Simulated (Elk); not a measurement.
# Which kernel shows the exciton? All-electron spectra of KBr (Fm-3m)

Aim: the absorption spectrum of KBr (Fm-3m) from independent particles, RPA, two TDDFT kernels and the Bethe-Salpeter equation.

Main program and level: Elk 11.2.3 (patched build); PBE with a scissors shift, linear response and BSE, all-electron APW+lo.

## 1. Starting point

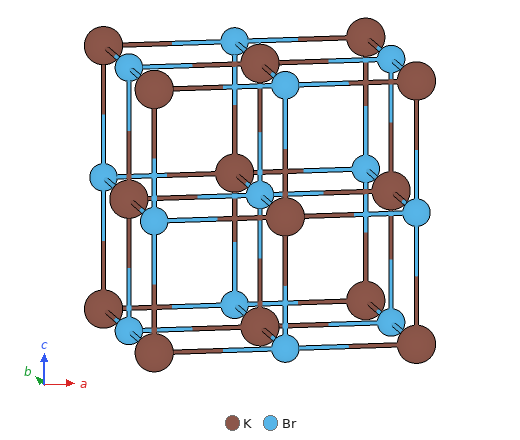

Start, viewed slightly off an axis; potassium brown, bromine blue. This picture shows the conventional cell, with its axes. Some periodic images of atoms are drawn too.

The cell and positions come from the Crystallography Open Database and are kept as given unless a step says otherwise.

## 2. Ground state

elk.in

```
tasks
  0

xctype
  20

rgkmax
  8.5

gmaxvr
  18.0

lmaxapw
  10

lmaxo
  8

nxlo
  2

lorbcnd
  .true.

autolinengy
  .true.

tshift
  .false.

ngridk
  6 6 6

swidth
  0.0005

maxscl
  80

sppath
  './'

avec
  0.0000000000 6.2360962113 6.2360962113
  6.2360962113 0.0000000000 6.2360962113
  6.2360962113 6.2360962113 0.0000000000

atoms
  2
  'K.in'
  1
  0.0000000000 0.0000000000 0.0000000000
  'Br.in'
  1
  0.5000000000 0.5000000000 0.5000000000
```

On the command line:

```console
$ OMP_NUM_THREADS=4 elk > log
```

Numbers of over 12 decimals in the logs are rounded to 6 here.

The log of the run:

```text
┌─────────────────────────┐
│ Elk code version 11.2.3 │
└─────────────────────────┘

All units are atomic (Hartree, Bohr, etc.)

┌─────────────────────────────────────────────────┐
│ Ground-state run starting from atomic densities │
└─────────────────────────────────────────────────┘

Lattice vectors :
   0.000000000       6.236096211       6.236096211
   6.236096211       0.000000000       6.236096211
   6.236096211       6.236096211       0.000000000

Reciprocal lattice vectors :
 -0.5037755267      0.5037755267      0.5037755267
  0.5037755267     -0.5037755267      0.5037755267
  0.5037755267      0.5037755267     -0.5037755267

Unit cell volume      :    485.0297935
Brillouin zone volume :   0.5114123231

Muffin-tin inner radius fraction :   0.1000000000E-01

Nuclei treated as point charges

Species : 1 (K)
 parameters loaded from : K.in
 name : potassium
 nuclear charge    :   -19.00000000
 electronic charge :    19.00000000
 atomic mass :    71271.84090
 muffin-tin radius :    2.400000000
 number of radial points in muffin-tin :    993
 inner part over the whole radius :   0.9891652203E-02
 number on inner part of muffin-tin    :    697
 approximate nuclear radius :   0.6514746337E-04
 number of mesh points to nuclear radius :    319
 atomic positions (lattice), magnetic fields (Cartesian) :
  1 :   0.00000000  0.00000000  0.00000000    0.00000000  0.00000000  0.00000000

Species : 2 (Br)
 parameters loaded from : Br.in
 name : bromine
 nuclear charge    :   -35.00000000
 electronic charge :    35.00000000
 atomic mass :    145656.0816
 muffin-tin radius :    2.400000000
 number of radial points in muffin-tin :    993
 inner part over the whole radius :   0.9934012010E-02
 number on inner part of muffin-tin    :    703
 approximate nuclear radius :   0.7858070945E-04
 number of mesh points to nuclear radius :    344
 atomic positions (lattice), magnetic fields (Cartesian) :
  1 :   0.50000000  0.50000000  0.50000000    0.00000000  0.00000000  0.00000000

Total number of atoms per unit cell :    2
Total muffin-tin volume :    115.8116716
 ratio of muffin-tin to unit cell volume :   0.2387722840

Spin treatment :
 spin-unpolarised

Number of Bravais lattice symmetries :   48
Number of crystal symmetries         :   48
Crystal has inversion symmetry
Real symmetric eigensolver will be used

k-point grid :      6     6     6
k-point offset :    0.000000000       0.000000000       0.000000000
k-point set is reduced with full crystal symmetry group
Total number of k-points :       16

Muffin-tin radius times maximum |G+k| :    8.500000000
 using average radius
Maximum |G+k| for APW functions       :    3.541666667
Maximum (1/2)|G+k|²                   :    6.271701389
Maximum |G| for potential and density :    18.00000000
Constant for pseudocharge density :   11
 order of it for each species :   18  18
[...]
│ Loop number : 1 │
└─────────────────┘

Energies :
 Fermi                       :    -0.118324
 sum of occupied eigenvalues :     -1870.4216933875
 electron kinetic            :      3279.7183281406
 core electron kinetic       :      3007.5530051507
 Coulomb                     :     -6363.1557601282
 Coulomb potential           :     -4979.5674157951
 nuclear-nuclear             :     -349.61519558455
 electron-nuclear            :     -7052.5470241306
 Hartree                     :      1039.0064595870
 Madelung                    :     -3873.3720522307
 xc potential                :     -170.57260573306
 exchange                    :     -123.37867444325
 correlation                 :     -2.469658
 electron entropic           :    -0.10302748256318E-11
 total energy                :     -3209.2857639980

Difference between fixed linearisation and Fermi energies (dlefe) :  -0.2011663018

Density of states at Fermi energy :   0.1998976290E-06
 (states/Hartree/unit cell)

Estimated indirect band gap :   0.1761140837
 from k-point 1 to k-point 1
Estimated direct band gap   :   0.1761140837
 at k-point 1

Charges :
 core                        :    28.00000000
 valence                     :    26.00000000
 interstitial                :    2.826868924
 muffin-tins (core leakage)
  species : 1 (K)
   atom 1                    :    17.55237763     ( -0.1029735177E-06)
  species : 2 (Br)
   atom 1                    :    33.62075344     (  0.2267116852E-04)
 total in muffin-tins        :    51.17313108
 total calculated charge     :    53.99997243
 total charge                :    54.00000000
 error                       :   0.2757122695E-04

[... loops left out ...]

┌──────────────────┐
│ Loop number : 15 │
└──────────────────┘

Energies :
 Fermi                       :    -0.18689263747152E-02
 sum of occupied eigenvalues :     -1864.1986465152
 electron kinetic            :      3279.0485143969
 core electron kinetic       :      3007.0960516366
 Coulomb                     :     -6362.1583334488
 Coulomb potential           :     -4979.7683234344
 nuclear-nuclear             :     -349.61519558455
 electron-nuclear            :     -7050.1725438062
 Hartree                     :      1037.6294059420
 Madelung                    :     -3872.2741717316
 xc potential                :     -163.47883747776
 exchange                    :     -123.32560507449
 correlation                 :     -2.469320
 electron entropic           :    -0.10270891588227E-11
 total energy                :     -3208.9047439355

Difference between fixed linearisation and Fermi energies (dlefe) :  -0.1572687026

Density of states at Fermi energy :   0.1998986125E-06
 (states/Hartree/unit cell)

Estimated indirect band gap :   0.1631553852
 from k-point 1 to k-point 1
Estimated direct band gap   :   0.1631553852
 at k-point 1

Charges :
 core                        :    28.00000000
 valence                     :    26.00000000
 interstitial                :    2.876059951
 muffin-tins (core leakage)
  species : 1 (K)
   atom 1                    :    17.59096740     ( -0.1018334679E-06)
  species : 2 (Br)
   atom 1                    :    33.53297265     (  0.2297725575E-04)
 total in muffin-tins        :    51.12394005
 total calculated charge     :    53.99997175
 total charge                :    54.00000000
 error                       :   0.2825117431E-04

┌──────────────────────────────┐
│ Self-consistent loop stopped │
└──────────────────────────────┘

Wrote STATE.OUT
```

Elapsed: 14 s, on 4 threads of Arm Neoverse V1, shared host; peak memory 0.21 GiB; 40 s of CPU time.

Gap 4.44 eV, least direct gap 4.44 eV on this mesh.

## 3. TB09 potential

The TB09 potential is fitted to give wider gaps than a GGA at the cost of a density functional; the difference of the two least direct gaps sets the scissors shift.

elk.in, as its differences from that of step 2:

```diff
@@ -4,3 +4,3 @@
 xctype
-  20
+  100 208 12
 
@@ -18,9 +18,3 @@
 
-nxlo
-  2
-
 lorbcnd
-  .true.
-
-autolinengy
   .true.
@@ -37,3 +31,12 @@
 maxscl
-  80
+  35
+
+mixtype
+  3
+
+epspot
+  1.e-5
+
+epsengy
+  1.0
```

On the command line:

```console
$ OMP_NUM_THREADS=4 elk > log
```

The log of the run:

```text
┌─────────────────────────┐
│ Elk code version 11.2.3 │
└─────────────────────────┘

All units are atomic (Hartree, Bohr, etc.)

┌─────────────────────────────────────────────────┐
│ Ground-state run starting from atomic densities │
└─────────────────────────────────────────────────┘

Lattice vectors :
   0.000000000       6.236096211       6.236096211
   6.236096211       0.000000000       6.236096211
   6.236096211       6.236096211       0.000000000

Reciprocal lattice vectors :
 -0.5037755267      0.5037755267      0.5037755267
[...]
valence                     :    26.00000000
 interstitial                :    2.634820131
 muffin-tins (core leakage)
  species : 1 (K)
   atom 1                    :    17.66029921     ( -0.1113839776E-06)
  species : 2 (Br)
   atom 1                    :    33.70488066     (  0.2085773497E-04)
 total in muffin-tins        :    51.36517987
 total calculated charge     :    53.99997308
 total charge                :    54.00000000
 error                       :   0.2692167933E-04

Tran-Blaha '09 constant c :    1.361527504

┌──────────────────────────────┐
│ Self-consistent loop stopped │
└──────────────────────────────┘

Wrote STATE.OUT
[key lines of the parts left out:]
total energy                :     -3082.7274691981
```

Elapsed: 52 s, on 4 threads; peak memory 0.25 GiB.

Gap 7.01 eV, least direct gap 7.01 eV on this mesh. The potential's own target was not met, but the gap had settled. The shift taken is 2.571 eV.

## 4. Shifted mesh for spectra

Spectra converge faster on a mesh shifted off the symmetry points, so the states are solved again there.

elk.in, as its differences from that of step 3:

```diff
@@ -4,3 +4,3 @@
 xctype
-  100 208 12
+  20
 
@@ -18,3 +18,9 @@
 
+nxlo
+  2
+
 lorbcnd
+  .true.
+
+autolinengy
   .true.
@@ -25,3 +31,3 @@
 ngridk
-  6 6 6
+  4 4 4
 
@@ -31,12 +37,9 @@
 maxscl
-  35
+  80
 
-mixtype
-  3
+vkloff
+  0.05 0.15 0.25
 
-epspot
-  1.e-5
-
-epsengy
-  1.0
+nempty
+  10
```

On the command line:

```console
$ OMP_NUM_THREADS=4 elk > log
```

The log of the run:

```text
┌─────────────────────────┐
│ Elk code version 11.2.3 │
└─────────────────────────┘

All units are atomic (Hartree, Bohr, etc.)

┌─────────────────────────────────────────────────┐
│ Ground-state run starting from atomic densities │
└─────────────────────────────────────────────────┘

Lattice vectors :
   0.000000000       6.236096211       6.236096211
   6.236096211       0.000000000       6.236096211
   6.236096211       6.236096211       0.000000000

Reciprocal lattice vectors :
 -0.5037755267      0.5037755267      0.5037755267
[...]
Charges :
 core                        :    28.00000000
 valence                     :    26.00000000
 interstitial                :    2.875984525
 muffin-tins (core leakage)
  species : 1 (K)
   atom 1                    :    17.59095945     ( -0.1018336437E-06)
  species : 2 (Br)
   atom 1                    :    33.53305602     (  0.2297744139E-04)
 total in muffin-tins        :    51.12401547
 total calculated charge     :    53.99997213
 total charge                :    54.00000000
 error                       :   0.2786907200E-04

┌──────────────────────────────┐
│ Self-consistent loop stopped │
└──────────────────────────────┘

Wrote STATE.OUT
[key lines of the parts left out:]
total energy                :     -3208.9047307485
```

The job ended after 37 s (4 threads; peak memory 0.24 GiB).

Gap 4.53 eV, least direct gap 4.53 eV on this mesh.

## 5. Independent particles

The simplest spectrum: a sum over transitions, no local fields.

elk.in, as its differences from that of step 4:

```diff
@@ -1,3 +1,4 @@
 tasks
-  0
+  120
+  121
 
@@ -33,8 +34,2 @@
 
-swidth
-  0.0005
-
-maxscl
-  80
-
 vkloff
@@ -44,2 +39,20 @@
   10
+
+swidth
+  0.00551
+
+scissor
+  0.09447
+
+gmaxrf
+  2.5
+
+wplot
+  320 100 0
+  0.0 0.5884
+
+optcomp
+  1 1
+  2 2
+  3 3
```

On the command line:

```console
$ OMP_NUM_THREADS=4 elk > log
```

The log of the run:

```text
┌─────────────────────────────────┐
│ Elk code version 11.2.3 started │
└─────────────────────────────────┘

Info(readinput): the functional depends on the density's gradient
 muffin-tin radial points multiplied by    2.00000
 (not where nrmtscf is given)

┌────────────────────┐
│ Current task : 120 │
└────────────────────┘

Info(genpmat): 1 of 64 k-points
Info(genpmat): 2 of 64 k-points
[... further progress lines ...]

Info(writepmat):
 momentum matrix elements written to file PMAT.OUT

┌────────────────────┐
│ Current task : 121 │
└────────────────────┘
Info(dielectric): 1 of 64 k-points
Info(dielectric): 2 of 64 k-points
[... further progress lines ...]

Info(dielectric):
 dielectric tensor written to EPSILON_ij.OUT
 optical conductivity written to SIGMA_ij.OUT
 for components
  i = 1, j = 1
  i = 2, j = 2
  i = 3, j = 3

┌──────────────────┐
│ Elk code stopped │
└──────────────────┘
```

The job ended after 1.9 s (4 threads; peak memory 0.16 GiB; 6.1 s of CPU time).

ε(0) = 2.41, tallest peak 4.66 at 9.51 eV.

## 6. RPA with local fields

Local fields come in through the Hartree kernel.

elk.in, as its differences from that of step 5:

```diff
@@ -1,4 +1,3 @@
 tasks
-  120
-  121
+  320
 
@@ -47,3 +46,3 @@
 gmaxrf
-  2.5
+  1.5
 
@@ -57,2 +56,5 @@
   3 3
+
+fxctype
+  1
```

On the command line:

```console
$ OMP_NUM_THREADS=4 elk > log
```

The log of the run:

```text
┌─────────────────────────────────┐
│ Elk code version 11.2.3 started │
└─────────────────────────────────┘

Info(readinput): the functional depends on the density's gradient
 muffin-tin radial points multiplied by    2.00000
 (not where nrmtscf is given)

┌────────────────────┐
│ Current task : 320 │
└────────────────────┘
Info(tddftlr): 1 of 64 k-points
Info(tddftlr): 2 of 64 k-points
[... further progress lines ...]

Info(tddftlr):
 Dielectric tensor written to EPSILON_TDDFT_ij.OUT
 Inverse written to EPSINV_TDDFT_ij.OUT
 Macroscopic part written to EPSM_TDDFT_ij.OUT
 for components
  i = 1, j = 1
  i = 2, j = 2
  i = 3, j = 3

 Faraday angle parameters Δδ and Δβ written to FARADAY.OUT
 MOKE Kerr angle written to KERR_TDDFT.OUT
 Magnetic linear dichroism (MLD) spectrum written to MLD.OUT

 Note that the q-vector is zero and therefore the head of the
 tensor is a 3 × 3 matrix and the wings are 3 × ngrf matrices

┌──────────────────┐
│ Elk code stopped │
└──────────────────┘
```

The job ended after 7.4 s (4 threads; peak memory 0.18 GiB).

ε(0) = 2.11, tallest peak 3.03 at 9.61 eV.

## 7. Bootstrap kernel

The bootstrap kernel is long-ranged and tied to the screening, and can bind an exciton.

elk.in, as its differences from that of step 6:

```diff
@@ -58,3 +58,3 @@
 fxctype
-  1
+  210
```

On the command line:

```console
$ OMP_NUM_THREADS=4 elk > log
```

The log of the run:

```text
┌─────────────────────────────────┐
│ Elk code version 11.2.3 started │
└─────────────────────────────────┘

Info(readinput): the functional depends on the density's gradient
 muffin-tin radial points multiplied by    2.00000
 (not where nrmtscf is given)

┌────────────────────┐
│ Current task : 320 │
└────────────────────┘
Info(tddftlr): 1 of 64 k-points
Info(tddftlr): 2 of 64 k-points
[... further progress lines ...]
Info(tddftlr): done 10 bootstrap iterations
 head of matrix v⁻¹⸍² f_xc v⁻¹⸍² :   0.2867253021
  multiplied by -4π gives α :   -3.603096410
Info(tddftlr): done 20 bootstrap iterations
 head of matrix v⁻¹⸍² f_xc v⁻¹⸍² :   0.2865877081
  multiplied by -4π gives α :   -3.601367354

Info(tddftlr):
 Dielectric tensor written to EPSILON_TDDFT_ij.OUT
 Inverse written to EPSINV_TDDFT_ij.OUT
 Macroscopic part written to EPSM_TDDFT_ij.OUT
 for components
  i = 1, j = 1
  i = 2, j = 2
  i = 3, j = 3

 Faraday angle parameters Δδ and Δβ written to FARADAY.OUT
 MOKE Kerr angle written to KERR_TDDFT.OUT
 Magnetic linear dichroism (MLD) spectrum written to MLD.OUT

 Note that the q-vector is zero and therefore the head of the
 tensor is a 3 × 3 matrix and the wings are 3 × ngrf matrices

┌──────────────────┐
│ Elk code stopped │
└──────────────────┘
```

Wall time 7.6 s (4 threads); peak memory 0.18 GiB.

ε(0) = 2.48, tallest peak 5.36 at 9.36 eV.

## 8. Adiabatic LDA kernel

A local kernel lacks the 1/q² term that binds excitons in a solid.

elk.in, as its differences from that of step 7:

```diff
@@ -58,3 +58,3 @@
 fxctype
-  210
+  3
```

On the command line:

```console
$ OMP_NUM_THREADS=4 elk > log
```

The log of the run:

```text
┌─────────────────────────────────┐
│ Elk code version 11.2.3 started │
└─────────────────────────────────┘

Info(readinput): the functional depends on the density's gradient
 muffin-tin radial points multiplied by    2.00000
 (not where nrmtscf is given)

┌────────────────────┐
│ Current task : 320 │
└────────────────────┘
Info(tddftlr): 1 of 64 k-points
Info(tddftlr): 2 of 64 k-points
[... further progress lines ...]

Info(tddftlr):
 Dielectric tensor written to EPSILON_TDDFT_ij.OUT
 Inverse written to EPSINV_TDDFT_ij.OUT
 Macroscopic part written to EPSM_TDDFT_ij.OUT
 for components
  i = 1, j = 1
  i = 2, j = 2
  i = 3, j = 3

 Faraday angle parameters Δδ and Δβ written to FARADAY.OUT
 MOKE Kerr angle written to KERR_TDDFT.OUT
 Magnetic linear dichroism (MLD) spectrum written to MLD.OUT

 Note that the q-vector is zero and therefore the head of the
 tensor is a 3 × 3 matrix and the wings are 3 × ngrf matrices

┌──────────────────┐
│ Elk code stopped │
└──────────────────┘
```

Wall time 10 s (4 threads); peak memory 0.19 GiB.

ε(0) = 2.19, tallest peak 3.33 at 9.51 eV.

## 9. Inverse dielectric matrix

The static inverse dielectric matrix screens the electron-hole attraction in the next steps.

elk.in, as its differences from that of step 8:

```diff
@@ -1,3 +1,3 @@
 tasks
-  320
+  180
 
@@ -46,3 +46,3 @@
 gmaxrf
-  1.5
+  2.5
 
@@ -56,5 +56,2 @@
   3 3
-
-fxctype
-  3
```

On the command line:

```console
$ OMP_NUM_THREADS=4 elk > log
```

The log of the run:

```text
┌─────────────────────────────────┐
│ Elk code version 11.2.3 started │
└─────────────────────────────────┘

Info(readinput): the functional depends on the density's gradient
 muffin-tin radial points multiplied by    2.00000
 (not where nrmtscf is given)

┌────────────────────┐
│ Current task : 180 │
└────────────────────┘

Info(epsinv): 1 of 8 q-points
Info(epsinv): 2 of 8 q-points
[... further progress lines ...]

Info(writeepsinv):
 inverse RPA dielectric function, ϵ⁻¹(G,G',q,w), written to EPSINV.OUT

┌──────────────────┐
│ Elk code stopped │
└──────────────────┘
```

Elapsed: 1.7 min, on 4 threads; peak memory 0.18 GiB.

## 10. BSE

Light makes an electron and a hole together. The Bethe-Salpeter equation adds their screened attraction and their exchange, in a window of bands around the gap.

elk.in, as its differences from that of step 9:

```diff
@@ -1,3 +1,5 @@
 tasks
-  180
+  185
+  186
+  187
 
@@ -57,2 +59,8 @@
 
+nvbse
+  3
+
+ncbse
+  3
+
 sppath
```

On the command line:

```console
$ OMP_NUM_THREADS=4 elk > log
```

The log of the run:

```text
┌─────────────────────────────────┐
│ Elk code version 11.2.3 started │
└─────────────────────────────────┘

Info(readinput): the functional depends on the density's gradient
 muffin-tin radial points multiplied by    2.00000
 (not where nrmtscf is given)

┌────────────────────┐
│ Current task : 185 │
└────────────────────┘

Info(writehmlbse): setting up BSE Hamiltonian matrix
Info(hmlxbse): 1 of 64 k-points
Info(hmlxbse): 2 of 64 k-points
[... further progress lines ...]

Info(writehmlbse): BSE Hamiltonian matrix written to HMLBSE.OUT

┌────────────────────┐
│ Current task : 186 │
└────────────────────┘
Info(writeevbse): diagonalising the BSE Hamiltonian matrix

Info(writeevbse):
 BSE eigenvectors and eigenvalues written to EVBSE.OUT
 BSE eigenvalues written to EIGVAL_BSE.OUT

┌────────────────────┐
│ Current task : 187 │
└────────────────────┘

Info(dielectric_bse):
 dielectric tensor written to EPSILON_BSE_ij.OUT
 for components
  i = 1, j = 1
  i = 2, j = 2
  i = 3, j = 3

┌──────────────────┐
│ Elk code stopped │
└──────────────────┘
```

The job ended after 53 s (4 threads; peak memory 0.19 GiB; 3.8 min of CPU time).

ε(0) = 1.98, tallest peak 4.73 at 7.46 eV; lowest state 5.866 eV.

The ε₂, BSE has structure finer than the step of the table below, so its rows give means over 1 eV, whole bins alone (the curve runs from 0 to 16.0 eV). Peaks (eV: height): 5.9: 4.62, 6.7: 4.60, 7.5: 4.73, 8.1: 2.27, 9.0: 2.21, 10.3: 2.50.

Broadening 0.15 eV; scissors 2.57 eV from TB09; shifted mesh; transition window only; mean of xx, yy and zz. Limits: finite bands, cutoff and mesh; exciton not shown settled in the k mesh. Table of ε₂, BSE by photon energy; means over each step:

```
photon energy (eV)  ε₂, BSE
                 1  0.00600
                 2   0.0138
                 3   0.0273
                 4   0.0600
                 5    0.254
                 6     2.15
                 7     3.13
                 8     1.92
                 9     1.43
                10     1.60
                11    0.791
                12    0.122
                13   0.0340
                14   0.0191
                15   0.0126
```

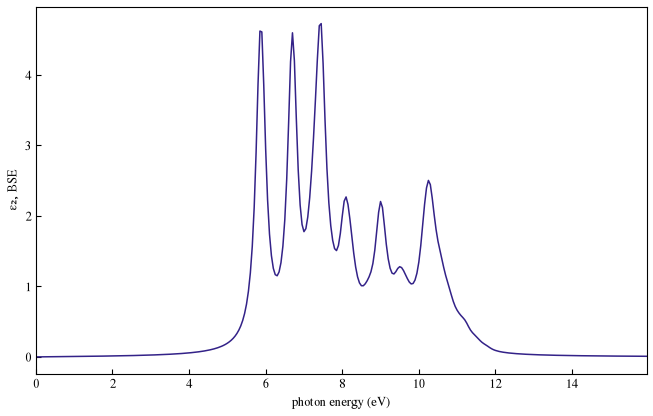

ε₂, BSE, plotted against photon energy.

(Continued in part 2 of 2.)

[Paths, hosts, dates, memory and timing lines, banners, echoed tables and standing remarks are left out of the program output.]

[Logs are printed without paths, hosts, clocks, repeated set-up lines and the standing remarks that a program may print on its own settings, such as how far it seeks lower states.]

[Runs of the session that timed out or met a known fault of the program may be left out.]

[Hosts, paths, dates, database ids (printed as entryN), source tags and the programs' standing remarks are cut or masked in the printed files.]
